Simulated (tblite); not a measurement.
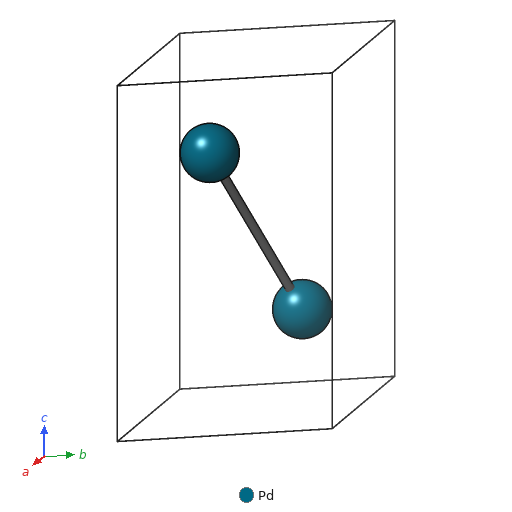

System: Pd, space group P6_3/mmc (No. 194). The picture shows the conventional cell.

The given structure:
```
Pd
1.0
     2.78367    0.00000    0.00000
    -1.39183    2.41072    0.00000
     0.00000    0.00000    4.62889
Pd
2
Direct
  0.33333 0.66667 0.25000
  0.66667 0.33333 0.75000
```

Computed with tblite 0.8.0: tight-binding or semiempirical theory, no spin polarisation; energies at scaled volumes of the given cell, shape and fractions fixed, counted from the fit's minimum, third-order Birch-Murnaghan fit. Level: GFN1-xTB.

- k mesh: 1×1×1
- occupations: Fermi–Dirac
- smearing width: 0.05 eV
- potentials: the method's own minimal valence basis
- program settings: supercell 4,4,2

Describe the result: the energy against volume. The volume takes the values 14.60, 14.91, 15.22, 15.53, 15.84, 16.15, 16.46 Å³/atom.

A third-order Birch–Murnaghan fit gives V0 = 15.93 Å³/atom, B0 = 152 GPa and B′ = 4.7. The energy is 61.69 meV/atom at volume 14.60 Å³/atom and 8.08 meV/atom at 16.46 Å³/atom; the lowest computed point is at volume 15.84 Å³/atom (0.21 meV/atom), and no other minimum shows.

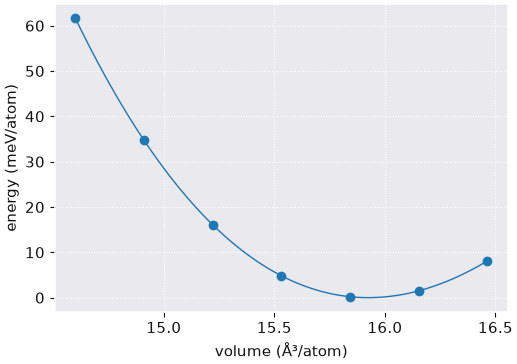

Caveats: gamma point supercell; shape and atomic fractions are frozen while scaling, which makes layered, chain and framework solids too stiff.

Time and hardware: 8 timed runs behind this took 2.8 to 20 s of wall time each (median 2.9 s), on one thread of Arm Neoverse V2. The hosts were shared, so the times are rough.
